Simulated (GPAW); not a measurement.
AlGaAs2 (R3m), treated twice.

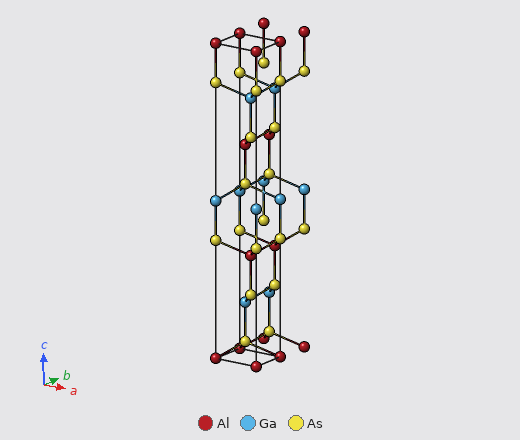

The structure (aluminium red, gallium blue, arsenic yellow). Bonds to atoms that aren't drawn are left out. 1×2×1 conventional cells are drawn. Some periodic images of atoms are drawn too.

```xyz
4
Lattice="2.0057 1.1580 6.5459 -2.0057 1.1580 6.5459 0.0000 -2.3159 6.5459" Properties=species:S:1:pos:R:3 pbc="T T T"
Al    0.0000    0.0000   19.6329
Ga    0.0000    0.0000    9.8213
As    0.0000    0.0000    2.4516
As    0.0000    0.0000   12.2788
```

The cell and positions are those that the Materials Project relaxed with its own functionals (PBE, PBE+U or r2SCAN), kept fixed.

The first (GPAW, G0W0 on LDA, PAW, 4×4×4 mesh, 68 bands, screening to 48 eV, Godby-Needs plasmon pole) moved the gap on the mesh from 0.74 eV to 1.76 eV.

What gap does the second give (GPAW, one-shot Hartree-Fock on LDA, PAW, 4×4×4 mesh, static)?

6.46 eV, that is +4.70 eV from the first. Without screening, exchange opens the gap far too much.

Wall times in the study that this comes from, which may hold more runs than are used here (GPAW, AlGaAs2, 4 atoms, cutoff 450 eV), all on 4 MPI ranks of Arm Neoverse V1, shared host:

| run | level | k-mesh | bands | screening cutoff | frequencies | wall time |
| --- | --- | --- | --- | --- | --- | --- |
| SCF | LDA | 8×8×8 | – | – | – | 29 s |
| states at fixed density | LDA | 4×4×4 | 158 | – | – | 54 s |
| G0W0 | LDA | 4×4×4 | 68 | 48 eV | plasmon pole | 79 s |
| hybrid levels | Hartree-Fock on LDA | 4×4×4 | – | – | – | 3.9 s |

Each time is that of one step. Some steps read the files of earlier runs, which need not all be listed here.

[Paths, hosts, dates, memory and timing lines, banners, echoed tables and standing remarks are left out of the program output.]

[Logs are printed without paths, hosts, clocks, repeated set-up lines and the standing remarks that a program may print on its own settings, such as how far it seeks lower states.]

[Runs of the session that timed out or met a known fault of the program may be left out.]

[Hosts, paths, dates, database ids (printed as entryN), source tags and the programs' standing remarks are cut or masked in the printed files.]
